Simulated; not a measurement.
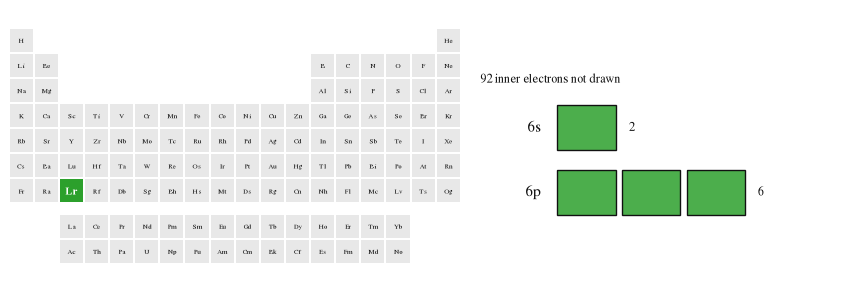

Fig. 1: Left, the place of lawrencium in the periodic table; right, the outer shells as the input fills them: a box for each of the 2l + 1 orbitals, shaded by the share of the shell that is filled, with the electron count at the right.

## Atomic calculation for Lr³⁺

System: the lawrencium ion Lr³⁺ in the configuration [Rn] 5f14.
Method: scalar-relativistic Kohn-Sham, LDA (Slater exchange, Perdew-Wang correlation), spin-unpolarised, spherical densities, finite nucleus (the in-house radial solver).

**The input**
```
Z 103
configuration [Rn] 5f14
relativity scalar-relativistic
functional lda,pw
spin unpolarised
nucleus finite rms 5.9465 fm
c 137.035999084
```

Energies in input and log are in hartree, lengths in bohr (the nuclear radius in fm).

Hardware: 1 CPU thread, shared host.

Launched within a batch (the task file carries these settings):
```bash
python <driver script> task.json out
```

**The program's output**
```
1s      1   2.0000       -5647.04383621
2s      1   2.0000       -1105.75935846
2p      1   6.0000        -876.51750195
3s      1   2.0000        -289.56470609
3p      1   6.0000        -227.50076508
3d      1  10.0000        -182.78025327
4s      1   2.0000         -79.07017612
4p      1   6.0000         -58.89665822
4d      1  10.0000         -41.86423853
4f      1  14.0000         -24.96198260
5s      1   2.0000         -19.24578843
5p      1   6.0000         -12.68951096
5d      1  10.0000          -6.76326092
5f      1  14.0000          -1.39114338
6s      1   2.0000          -3.56307037
6p      1   6.0000          -2.04997437
Etot -37472.66018317943
Ekin 46561.984105022864
Encl -97091.27094606496
Eh 13620.365658593322
Exc -563.7390007306501
err 1.1601071581688328e-08
it 15
```

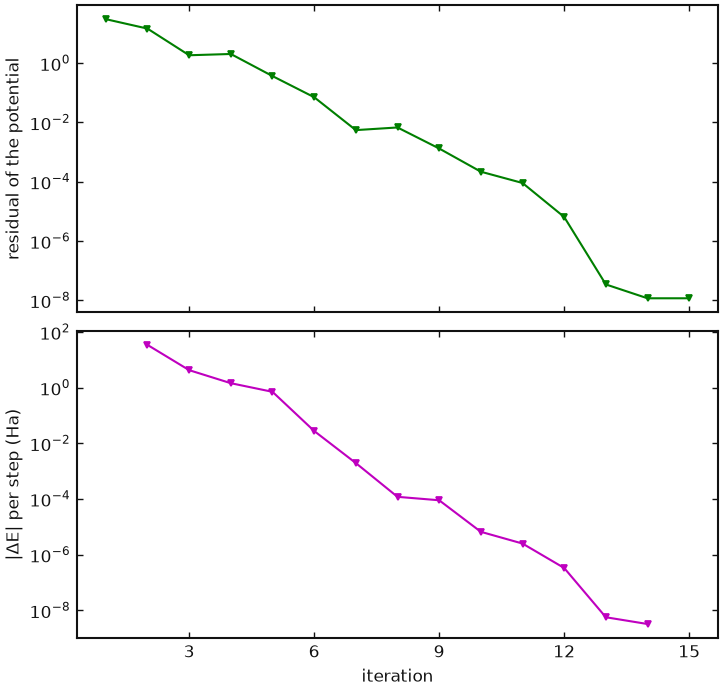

Fig. 2: Convergence: residual of the potential and change of the energy from step to step (the smallest changes aren't drawn) against the iteration. The residual falls almost steadily, with no more than small rises or pauses. It goes from 30 to 1.2×10⁻⁸ in 15 steps.

**Orbitals**

| orbital | occupation | energy (eV) | ⟨r⟩ (bohr) | outer maximum (bohr) |
| --- | --- | --- | --- | --- |
| 1s | 2 | −153663.9 | 0.01143 | 0.00650 |
| 2s | 2 | −30089.2 | 0.04793 | 0.0402 |
| 2p | 6 | −23851.3 | 0.04634 | 0.0357 |
| 3s | 2 | −7879.5 | 0.1242 | 0.115 |
| 3p | 6 | −6190.6 | 0.1312 | 0.121 |
| 3d | 10 | −4973.7 | 0.1202 | 0.0992 |
| 4s | 2 | −2151.6 | 0.2660 | 0.254 |
| 4p | 6 | −1602.7 | 0.2919 | 0.278 |
| 4d | 10 | −1139.2 | 0.3014 | 0.280 |
| 4f | 14 | −679.250 | 0.2898 | 0.238 |
| 5s | 2 | −523.705 | 0.5349 | 0.514 |
| 5p | 6 | −345.299 | 0.6101 | 0.579 |
| 5d | 10 | −184.038 | 0.7020 | 0.643 |
| 6s | 2 | −96.956 | 1.171 | 1.07 |
| 6p | 6 | −55.783 | 1.485 | 1.31 |
| 5f | 14 | −37.855 | 0.9824 | 0.763 |

**Slater integrals of the outer shells (hartree)**

```
 integral   value
F0(5f,5f)  0.9275
F2(5f,5f)  0.4593
F4(5f,5f)  0.3002
F6(5f,5f)  0.2207
F0(5f,6p)  0.6980
F2(5f,6p)  0.2947
G2(5f,6p)  0.1791
G4(5f,6p)  0.1338
F0(5f,6s)  0.8241
G3(5f,6s)  0.2453
F0(5f,5d)  1.0650
F2(5f,5d)  0.5156
F4(5f,5d)  0.3364
G1(5f,5d)  0.6247
```

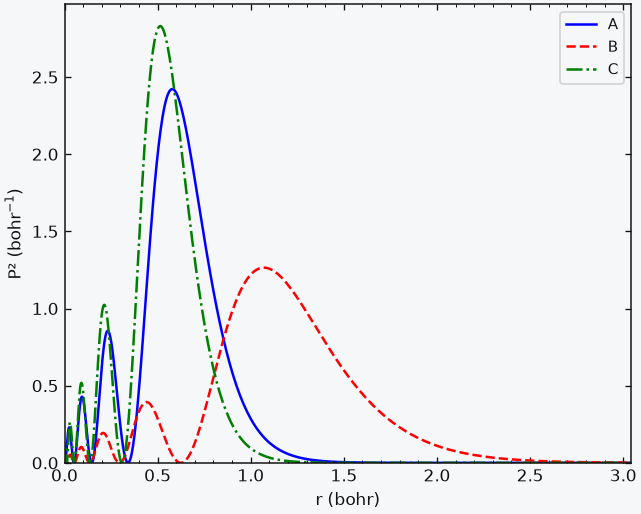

Fig. 3: The radial probability densities P² of 6s, 5p and 5s. A is 5p; B is 6s; C is 5s. 5s: outer maximum at 0.514 bohr, ⟨r⟩ = 0.535 bohr, 4 nodes, eigenvalue −523.7 eV; 5p: outer maximum at 0.579 bohr, ⟨r⟩ = 0.610 bohr, 3 nodes, eigenvalue −345.3 eV; 6s: outer maximum at 1.07 bohr, ⟨r⟩ = 1.17 bohr, 5 nodes, eigenvalue −97.0 eV. The innermost lobes are too small to be seen at this scale.

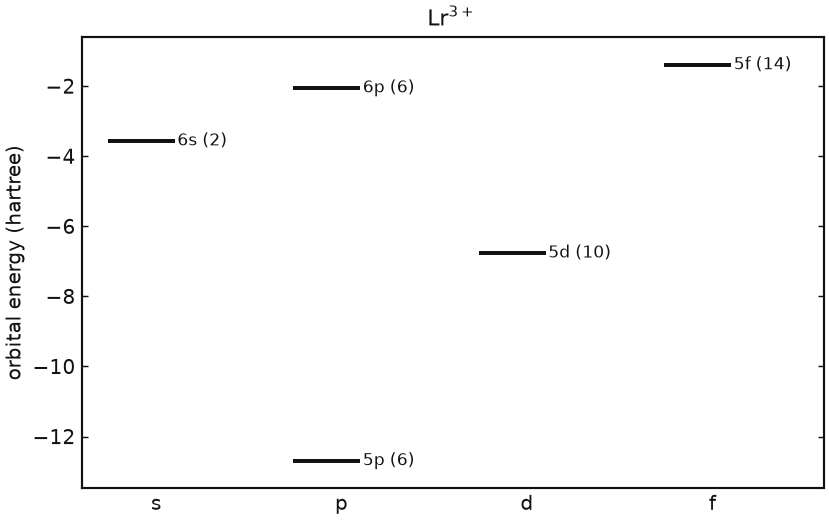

Fig. 4: The outer levels are drawn by angular momentum (occupations in brackets). The highest occupied level is 5f at −1.39 hartree. From the top down the occupied levels run 5f (−1.39 hartree), 6p (−2.05 hartree), 6s (−3.56 hartree), 5d (−6.76 hartree), 5p (−12.69 hartree).

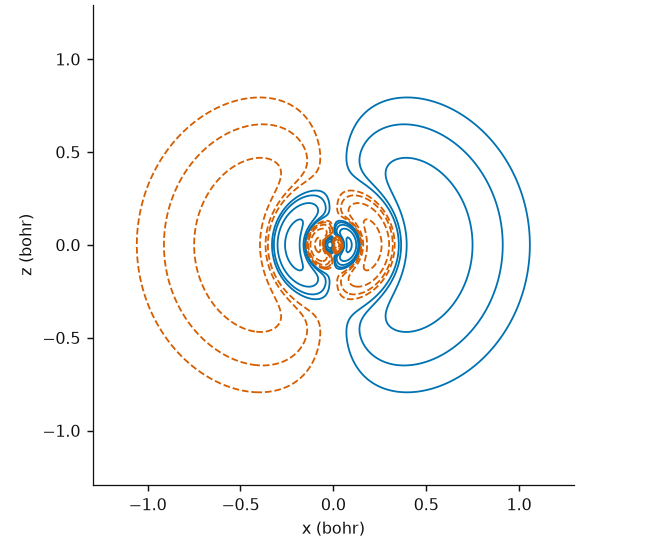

Fig. 5: One occupied orbital is shown. In the xz plane through the nucleus, contours of ψ are drawn, solid for positive and dashed for negative values, each about twice the one before. The radial function comes from the spherical calculation and is multiplied by a real spherical harmonic; the overall sign is chosen so that the largest lobe of P(r) is positive; at the scalar-relativistic level it is the large component. It is 5p(x). It has the nodal plane yz and 3 radial nodes, at r = 0.0512, 0.146 and 0.341 bohr. The outermost maximum of P² lies at 0.579 bohr, ⟨r⟩ = 0.610 bohr, 90 % of the charge lies within 0.866 bohr, and the eigenvalue is −345.3 eV, with 6 electrons in the shell.

**Results in brief**

- outcome: converged
- total energy: −37472.6602 hartree
- kinetic energy: 46561.9841 hartree
- electron–nucleus energy: −97091.2709 hartree
- Hartree energy: 13620.3657 hartree
- exchange–correlation energy: −563.739001 hartree
- radius at density 0.001 e/bohr³: 3.21 bohr
- SCF iterations: 15

The run behind this took 0.18 s of wall time on one thread (processor not recorded).
